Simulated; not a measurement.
## YbNiH3 in space group Pm-3m: the states at the Fermi level

```yaml
crystal:
  lattice:
    - [3.47045, 0.00000, 0.00000]
    - [0.00000, 3.47045, 0.00000]
    - [0.00000, 0.00000, 3.47045]
  atoms:
    - { symbol: Yb, position: [0.50000, 0.50000, 0.50000] }
    - { symbol: Ni, position: [0.00000, 0.00000, 0.00000] }
    - { symbol: H, position: [0.00000, 0.00000, 0.50000] }
    - { symbol: H, position: [0.00000, 0.50000, 0.00000] }
    - { symbol: H, position: [0.50000, 0.00000, 0.00000] }
```

Theory: DFT LDA, scalar-relativistic, plane waves, PAW; levels and slopes on a dense k mesh at the converged density. No spin polarisation. k mesh for the levels: 32×32×32. Unrelaxed database geometry (residual pressure −5 GPa). The cell comes from a database of computed structures, not from a measurement.

## 1. The sheets

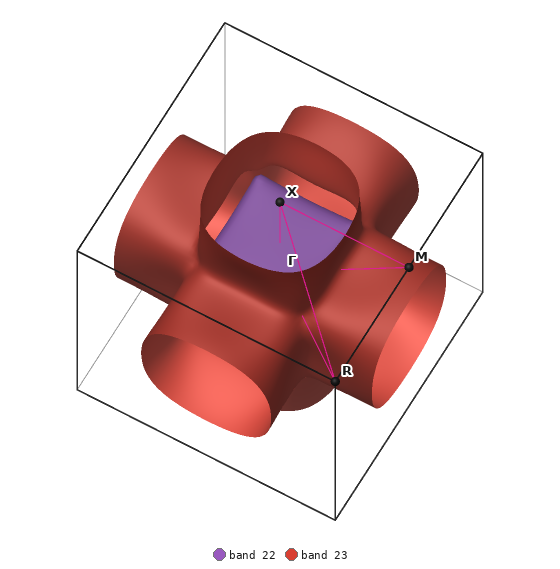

The figure shows the computed Fermi surface of this crystal. Each colour is one band. The brighter face of a sheet looks towards empty states.

What does each sheet look like, and where are the electron and hole pockets?

Answer. Two bands cross the Fermi level; this is a three-dimensional metal.

Band 22: one hole pocket centred at Γ (7.2 % of the zone).
Band 23: a sheet that is open in all directions, neither an electron nor a hole pocket (the band is filled at R and M and empty at Γ and X).

## 2. Weight on the atoms

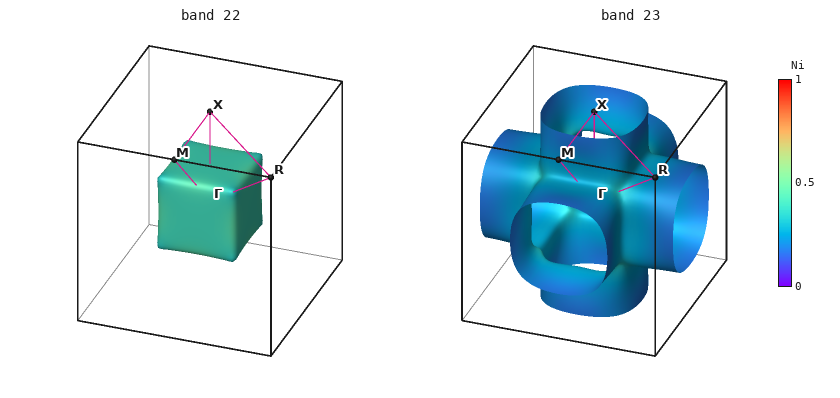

Fermi surface of this crystal, coloured by the weight of the states on Ni (Voronoi cells).

How much Ni character do the sheets have, and what else?

Answer. Band 22: Yb (40 %), Ni (40 %) and H (20 %). Band 23: Yb (58 %), Ni (24 %) and H (19 %).

## 3. Cuts and bands

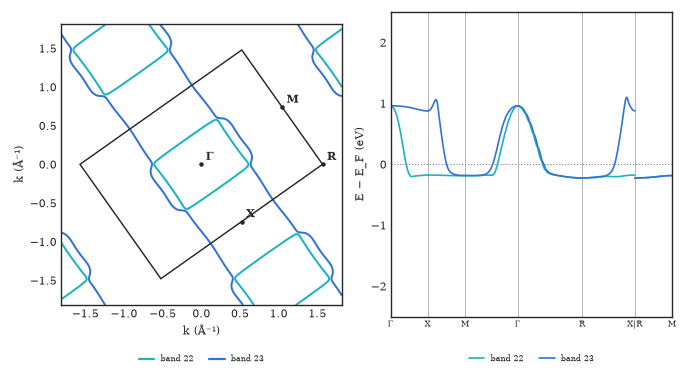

This crystal: cut through the Fermi surface in the plane through Γ, R and M, and the bands that cross the Fermi level.

For each band, read its level at the labelled points (eV from the Fermi level).

Answer.
```csv
band,Γ,R,M,X
band 22,+0.96,−0.22,−0.18,−0.18
band 23,+0.96,−0.22,−0.18,+0.88
```

Negative values are filled states.

The f electrons are treated as band states by a semilocal functional, which places them too near the Fermi level in most such compounds. Spin-orbit coupling is left out; with Yb it can split, shift or remove sheets. A magnetic state wasn't tried and may lie lower. Necks and pockets thinner than about two mesh steps aren't resolved, so separate pockets may in truth be joined.

Cost: 46 s on 2 threads of Arm Neoverse N1 (shared host), peak memory 0.74 GiB.
